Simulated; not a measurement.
# V_Li in LiTaF6 (R-3): charge-transition levels and formation energies, part 2 of 2

Charge states of V_Li in LiTaF6 (R-3), set against the band edges. Model: a cell of 64 host atoms with 1 Li taken out.

Place-levels on PBEsol runs: charge-transition levels and formation energies with image-charge correction and potential alignment at the atomic sites.

So far: Set-up; The runs of each charge state.

## Step 3: place-levels, PBEsol

A charged cell interacts with its images and the background, and its potential has another zero than the host's. place-levels removes the first by a point-charge model, screened by the static dielectric constant since the ions have relaxed around the charge, and the second by comparing potentials at atoms far from the defect.

The host is a run of the defect-free crystal in the same cutoffs, grids and k-points, so that basis and sampling errors cancel in part in the differences. Chemical potentials are energies per atom of Li (bcc), run with the same functional and cutoff.

Contents of levels.point.yaml:

```yaml
host:
  run: host.point.run
states: [qm1.point.run, q0_M1.point.run, qp1.point.run, qp1_M2.point.run]
geometry_from:
  qm1.point.run: qm1.relax.run
  q0_M1.point.run: q0_M1.relax.run
  qp1.point.run: qp1.relax_smeared.run
  qp1_M2.point.run: qp1_M2.relax.run
  host.point.run: host.relax.run
chemical_potentials:
  Li:
    energy: -202.99658
    dataset: "<sha256 of the dataset>"
```

On the command line:

```bash
dft place-levels levels.point.yaml -- --threads 4 --pin off --max-ram 6594MiB
```

Numbers of over 12 decimals in the logs are rounded to 6 here.

The program printed:

```text
[... repeated set-up lines and file paths are left out, and long positions are rounded to six places ...]
(+1/0) 0.000 eV above the valence edge (-0.218 eV without the band-filling correction), 6.348 eV under the conduction edge
(0/-1) 0.417 eV above the valence edge, 5.932 eV under the conduction edge
formation energy of charge +1: +7.931 eV with the Fermi level at the valence edge
formation energy of charge 0: +7.931 eV with the Fermi level at the valence edge
formation energy of charge -1: +8.348 eV with the Fermi level at the valence edge
  edges by pbesol of host.levels_from (<dir>), its mesh sampled to repeats of 22.25 Å (the valence edge +0.023 eV and the conduction edge -0.011 eV from those of the host's own run), gap 6.348 eV; the host is sampled to repeats of 22.25 Å
  the defect's cells are sampled to repeats of 22.25 Å, like sampling
  charge +1: -118358.9710 eV with its correction of +0.051 eV, at epsilon 6.02, aligned at sites: -0.2969 eV, mean over 27 atomic sites at or beyond 5.56 Å from the defect at [0.2500, 0.7500, 0.7500], with +0.000000 for the charge's moments and without [...]
  states[3] (qp1_M2.point.run): levels filled in part (TS 0.013 eV): its energy is of no whole electron's
  charge 0: +0.000 eV for its dipole among its images, +0.000 omitted
  states[1] (q0_M1.point.run): levels filled in part (TS 0.010 eV): its energy is of no whole electron's
  charge -1: -118360.6895 eV with its correction of +0.432 eV, at epsilon 6.02, aligned at sites: -0.0833 eV, mean over 27 atomic sites at or beyond 5.56 Å from the defect at [0.2500, 0.7500, 0.7500], with +0.000000 for the charge's moments and without [...]
  charge +1: states[2] (qp1.point.run) stands 0.033 eV higher, with a moment of 0.00 μB against 2.00
  states[2] (qp1.point.run): levels filled in part (TS 0.031 eV): its energy is of no whole electron's
  of states[3] (qp1_M2.point.run): how wide its charge is, is not read beside other atoms or cores, and a band state would take no correction. [...]
  of states[1] (q0_M1.point.run): its alignment with the host at atomic sites is doubtful: the mean over the far sites moves by +0.0645 eV from their farther parts to their nearer, more than 0.05 eV. [...]
  of states[0] (qm1.point.run): how wide its charge is, is not read beside other atoms or cores, and a band state would take no correction. [...]
  of states[2] (qp1.point.run): how wide its charge is, is not read beside other atoms or cores, and a band state would take no correction. [...]
Finding the band edges on the unit cell
scf.lower_state_search is light: the run mostly follows only what its SCF or, in some runs, a test of equal spin channels shows. [...]
Engine: dft, aarch64-unknown-linux-gnu
Pseudopotentials: kind: paw
Pseudopotential: Li, paw, valence charge 3, recommended cutoff 420 eV (normal), Li.paw, content sha256 <sha256 of the dataset>
Pseudopotential: Ta, paw, valence charge 13, recommended cutoff 420 eV (normal), Ta.paw, content sha256 <sha256 of the dataset>
Pseudopotential: F, paw, valence charge 7, recommended cutoff 420 eV (normal), F.paw, content sha256 <sha256 of the dataset>
Functional definition: PBEsol
  name "PBEsol"
  cite "Perdew et al., Phys. Rev. Lett. 100, 136406 (2008) doi:10.1103/PhysRevLett.100.136406"
  cite "Perdew, Burke & Ernzerhof, Phys. Rev. Lett. 77, 3865 (1996) doi:10.1103/PhysRevLett.77.3865"
  parent pbesol
  exchange = pbesol_x
  correlation = pbesol_c
Crystal: 8 atoms, lattice volume = 121.872 Å³
Basis set: ecut = 420 eV, 2421 PW (Γ), exchange–correlation on 80×80×80 points (8 copies of the dense FFT grid, shifted against one another)
Bands: 37, of which v1, the nominal top of the filled ones, is band 29 counted from 1 (28 counted from 0)
Symmetry: 6 space group operations
Space group: R-3 (ITA 148), of the structure as read, at distance tolerance 5.0e-5 Å
k-points: 12 of 64
Non-local potential: Li, projectors of the file, l = 0: 3, l = 1: 2, l = 2: 1
Non-local potential: Ta, projectors of the file, l = 0: 3, l = 1: 2, l = 2: 2, l = 3: 1
Non-local potential: F, projectors of the file, l = 0: 2, l = 1: 2, l = 2: 1
PAW form: soft (Blöchl's): semilocal exchange-correlation on the pseudo side does not see the compensation charge
PAW frozen core: Ta, regenerated for the run's functional, and the local potential with it (the file was generated under x = pbe(κ = 0.804, μ = 0.219515), c = pbe(β = 0.066725))
PAW frozen core: F, regenerated for the run's functional, and the local potential with it (the file was generated under x = pbe(κ = 0.804, μ = 0.219515), c = pbe(β = 0.066725))
PAW one-centre angular grid: Li, 110 points (default); XC on 64 Gauss nodes
PAW one-centre angular grid: Ta, 590 points (default); XC on 64 Gauss nodes
PAW one-centre angular grid: F, 110 points (default); XC on 64 Gauss nodes
Initial density: superposition of atomic densities (neutral atoms: chi_scale 0, normalization atom), corrected by the library's trained network
Initial wavefunctions: pseudopotential atomic-orbital guess
Functional: x = pbesol(κ = 0.804, μ = 0.123457), c = pbesol(β = 0.046)
SCF iter   1: F=—  HF=-14821.421611 eV  |F-HF|=—  |Δ(HF+E_count)|=         —  Δρ=1.28e-2  dr2=1.41e-1  ethr=1.77e-3  ⟨swp⟩=6.3  Hψ=1923  notcnv=0
all-band conjugate gradients solve this SCF's bands
preconditioner: auto → Resta (q_TF=auto, 2.411 Å⁻¹)  ε∞=3.2  [insulator: Δε(μ)=6.178 eV  Ē_g=15.543 eV  σ=0.010 eV  W_gap=1.00  n_scr=26 (ndim 8)  ℏωp=23.3 eV  f_vac=0.283  D(μ)=0.00/eV (n_scr^D=0)  ε∞_Penn≈3.2]
SCF iter   2: F=—  HF=-14821.386962 eV  |F-HF|=—  |Δ(HF+E_count)|=   3.46e-2  Δρ=3.21e-3  dr2=8.39e-3  ethr=2.43e-4  ⟨swp⟩=2.1  Hψ=806  notcnv=0  defer=26
SCF iter   3: F=—  HF=-14821.384644 eV  |F-HF|=—  |Δ(HF+E_count)|=   2.32e-3  Δρ=6.70e-4  dr2=4.41e-4  ethr=1.45e-5  ⟨swp⟩=3.0  Hψ=740  notcnv=0  defer=26
SCF iter   4: F=—  HF=-14821.384442 eV  |F-HF|=—  |Δ(HF+E_count)|=   2.03e-4  Δρ=1.29e-4  dr2=2.31e-5  ethr=7.61e-7  ⟨swp⟩=2.5  Hψ=842  notcnv=0  defer=26
SCF iter   5: F=—  HF=-14821.384451 eV  |F-HF|=—  |Δ(HF+E_count)|=   9.12e-6  Δρ=7.81e-5  dr2=3.49e-6  ethr=3.99e-8  ⟨swp⟩=2.0  Hψ=824  notcnv=0  defer=26
SCF iter   6: F=—  HF=-14821.384450 eV  |F-HF|=—  |Δ(HF+E_count)|=   1.11e-6  Δρ=1.89e-5  dr2=3.27e-7  ethr=6.01e-9  ⟨swp⟩=2.2  Hψ=632  notcnv=0  defer=26
SCF iter   7: F=-14821.384450 eV  HF=-14821.384450 eV  |F-HF|=4.55e-9  |Δ(HF+E_count)|=   2.04e-7  Δρ=4.05e-6  dr2=1.47e-8  ethr=1.72e-10  ⟨swp⟩=7.7  Hψ=1166  notcnv=0
SCF 1 converged in 7 iterations: F = -14821.384450 eV  dr2 = 1.47e-8
  greatest PAW one-centre occupation: 1.000 electrons in one spin orbital (limit 2), on the Ta atom at site 1 (counted from 0), in its partial waves of l = 0
NSCF: frozen V_eff on 40 k-points
NSCF: frozen V_eff on 40 k-points
[...]
SCF converged after 7 iterations
Free energy (F): -14821.384450 eV
Harris-Foulkes:  -14821.384450 eV  (|F-HF|=4.55e-9)
Internal energy: -14821.384450 eV  (E = F + TS)
E sigma→0 (E₀):  -14821.384450 eV
Fermi energy:    2.212902 eV
--- Per-component energies (eV) ---
  E_band       = -758.044292
  E_kinetic    = 1616.310567
  E_local      = -5951.937169  (includes V_loc(G=0)·N_el)
  E_nonlocal   = 426.310600
  E_hartree    = 2246.709317
  E_xc         = -695.354658
  E_vxc        = -820.433311  (∫ρ·V_xc dr)
  E_paw        = -9454.148315  (= ΣΔE_a)
  E_vpaw       = -521.723524  (= ΣTr[D̂ρ^β])
  E_aug_tail   = 0.012428  (compensation charges beyond the density's cutoff)
  E_ewald      = -3009.755522
  E_core_change = 0.468302  (= ΣΔE_core)
  E_smearing   = -0.000000  (= −TS)
  E_closure    = -0.000000  (closes the sum)
  Σ components = -14821.384450   (vs F -14821.384450, Δ=0.00e0)
  [band-id]    e_kinetic+e_local+e_nonlocal+2·e_hartree+e_vxc+e_vpaw+e_augmentation_tail = -758.041775   (vs E_band -758.044292, Δ=2.52e-3)
--- Band table (eV; the first three rows and the last of 12) ---
  k-point 0: bands = ["-67.0758", "-40.8083", "-33.7921", "-33.7920", [... 29 left out ...] "10.5286", "10.5286", "11.5073", "13.3940"]
  k-point 1: bands = ["-67.0758", "-40.8083", "-33.7925", "-33.7921", [... 29 left out ...] "10.1724", "10.3262", "11.0879", "12.6735"]
  [... further k-points left out ...]
  band table: 37 of 37 bands, residual norms ≤ 1.0e-3 eV; checked for missing levels (by up to 4 random probe vectors, on a GPU possibly others besides, in at most 1 round, or by a solve in the whole basis): settled at every k-point
Analysis tables were printed to stdout; those that stand in <dir> are files there too
```

Wall time 7.3 s (4 threads of Arm Neoverse V2, shared host).

Under PBEsol the gap is 6.35 eV, (+1/0) 0.00 (with band filling), (0/−1) 0.42 eV.

Levels between the charges placed, in eV above the valence top:

```tsv
	gap (eV)	(+1/0)	(0/−1)
PBEsol	6.35	0.00	0.42
```

Corrections by state:

```tsv
charge	moment (μB)	image terms and alignment (eV)	band filling (eV)	ε used	over the lowest of its charge, as the program ranks them, band filling apart (eV)
+1	2.0	0.051	-0.218	6.02	0.000
0	1.0	0.000	-	-	0.000
−1	0.0	0.432	-	6.02	0.000
+1	0.0	0.053	-	6.02	0.033
```

From the program's caveats on the states, each cut to its opening words:

- charge +1 (2 μB), −1, +1: how wide its charge is, is not read beside other atoms or cores, and a band state would take no correction
- charge +1 (2 μB): a band-filling correction moves a carrier to the host's band edge, which changes its energy by -0.218 eV
- charge 0 (1 μB): its alignment with the host at atomic sites is doubtful: the mean over the far sites moves by +0.0645 eV from their farther parts to their nearer, more than [...]
- charge −1: its alignment with the host at atomic sites is doubtful: the mean over the far sites moves by +0.5931 eV from their farther parts to their nearer, more than [...]

Chemical potentials of the elements' reference phases, run alike. Formation energy by charge state (elemental references; gap 6.35 eV):

```tsv
charge	at valence top (eV)	at conduction bottom (eV)	correction included (eV)
+1	7.93	14.28	-0.17
0	7.93	7.93	0.00
−1	8.35	2.00	0.43
```

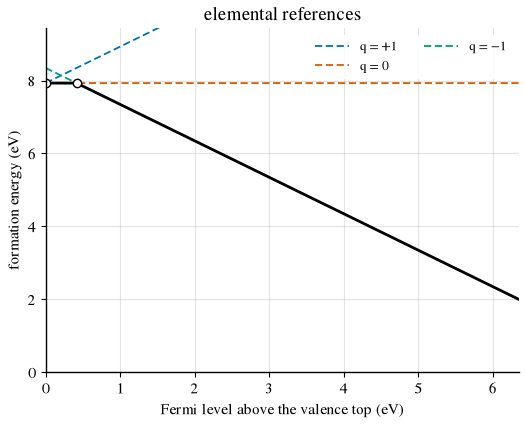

Formation energy against Fermi level; the thick line follows the lowest charge state and circles mark the transition levels.

## Step 4: place-levels, r2SCAN

r2SCAN on the same structure is run to see how far the result rests on the functional, though not on the errors that semilocal functionals share; the sampling changes too, to the zone centre alone, so differences hold both changes.

Contents of qm1.r2scan/input.yaml:

```yaml
crystal:
  checkpoint: "../qm1.relax.run"
  host: checkpoint
total_charge: -1
basis:
  ecutwfc: 500
  xc_grid: 2
hamiltonian:
  xc: r2scan
kpoints:
  mp_grid: { grid: [1, 1, 1] }
scf:
  occupations: { method: fermi_dirac, width: 0.01 }
  max_iter: 100
output:
  forces: true
  eigenvalues: true
  charged_corrections:
    epsilon: 2.05
    static_epsilon: 6.02
    defect_position: [0.25, 0.75, 0.75]
checkpoint:
  write: "../qm1.r2scan.run"
  compress: false
  write_wavefunctions: false
  write_every: 100000
```

Elapsed: 19 s, on 4 threads; peak memory 1.8 GiB.

Contents of levels.r2scan.yaml:

```yaml
host:
  run: host.r2scan.run
states: [qm1.r2scan.run, q0_M1.r2scan.run, qp1.r2scan.run, qp1_M2.r2scan.run]
geometry_from:
  qm1.r2scan.run: qm1.relax.run
  q0_M1.r2scan.run: q0_M1.relax.run
  qp1.r2scan.run: qp1.relax_smeared.run
  qp1_M2.r2scan.run: qp1_M2.relax.run
  host.r2scan.run: host.relax.run
chemical_potentials:
  Li:
    energy: -205.1324
    dataset: "<sha256 of the dataset>"
```

On the command line:

```bash
dft place-levels levels.r2scan.yaml -- --threads 4 --pin off --max-ram 6594MiB
```

The program printed:

```text
[...]
(0/-1) 0.468 eV above the valence edge, 6.475 eV under the conduction edge
formation energy of charge +1: +8.623 eV with the Fermi level at the valence edge
formation energy of charge 0: +8.623 eV with the Fermi level at the valence edge
formation energy of charge -1: +9.091 eV with the Fermi level at the valence edge
  edges by r2scan, gap 6.943 eV; the host is sampled to repeats of 11.13 Å
[... the lines on each state left out ...]
```

Elapsed: 0.2 s, on 4 threads.

Under r2SCAN the gap is 6.94 eV, (+1/0) 0.00 (with band filling), (0/−1) 0.47 eV; the stage before (PBEsol, at other k-points) gave a gap of 6.35 eV and levels within 0.05 eV of these.

## Step 5: The ladder

Levels between neighbouring charges, in eV above each run's own valence top:

```tsv
	gap (eV)	(+1/0)	(0/−1)	CPU time a state at this stage (restarts are quicker than cold starts)
PBEsol, 2×2×2 shifted mesh	6.35	0.00	0.42	10 min
r2SCAN on PBEsol structures, zone centre alone	6.94	0.00	0.47	3.4 min
```

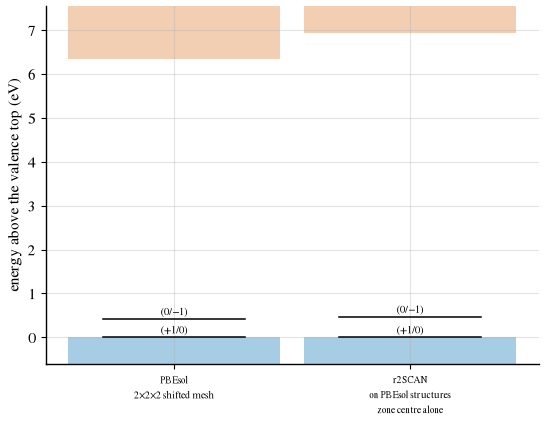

Levels between stable charges at each rung, each against its own band edges (shaded).

## Step 6: What came out

| Item | Value |
| --- | --- |
| gap of the host | 6.35 eV (PBEsol) |
| level (plus 1/0) | 0.00 eV above the valence top (-0.22 eV above the valence top without the band-filling term) |
| level (0/minus 1) | 0.42 eV above the valence top |
| lowest of the charges placed, just above the valence top (0.02 eV) | 0 |
| lowest of the charges placed, just below the conduction bottom (0.02 eV) | −1 |
| lowest formation energy at mid-gap of the charges run, elemental references | 5.17 eV |

Of the charges placed (−1, 0 and +1), the lowest changes at 0.42 eV (0/−1) above the valence top, in a gap of 6.35 eV. (0/−1) lies nearer to a band edge than the share of the finite-size correction in it (0.43 eV), and that correction holds for a localised charge alone. Charges below −1 were not placed, so these runs say nothing of levels that involve them. States placed: +1 at 2 μB and 0 μB; 0 at 1 μB; −1 at 0 μB. Other spin states or structures, where not listed, weren't placed. The program finds carriers beyond a band edge of the host and adds a band-filling term at charge +1 (-0.22 eV); steps to such a charge show no bound level, and a defect level inside a band would be read the same way. The program doubts the alignment of potentials for at least one state, a sign that the cell is small. Keep in mind: PBEsol makes the gap too small and tends to spread out bound carriers; where a gas molecule sets a chemical potential or the host's formation energy, its binding is uncorrected; spin–orbit coupling, which can matter with heavy atoms, is left out.

[Logs are printed without paths, hosts, clocks, repeated set-up lines and the standing remarks that a program may print on its own settings, such as how far it seeks lower states.]

[Hosts, paths, dates, database ids (printed as entryN), source tags and the programs' standing remarks are cut or masked in the printed files.]

[Where a table of states has a column of steps, it counts the stored structures, which are thinned; the runs took as many ionic steps or more.]

[A defect's name tells the site on which it was built; relaxed atoms can leave that site.]

[For some hosts the program warned that the k-mesh of the response run may be too coarse for force constants and the static dielectric constant; such warnings are not shown here.]
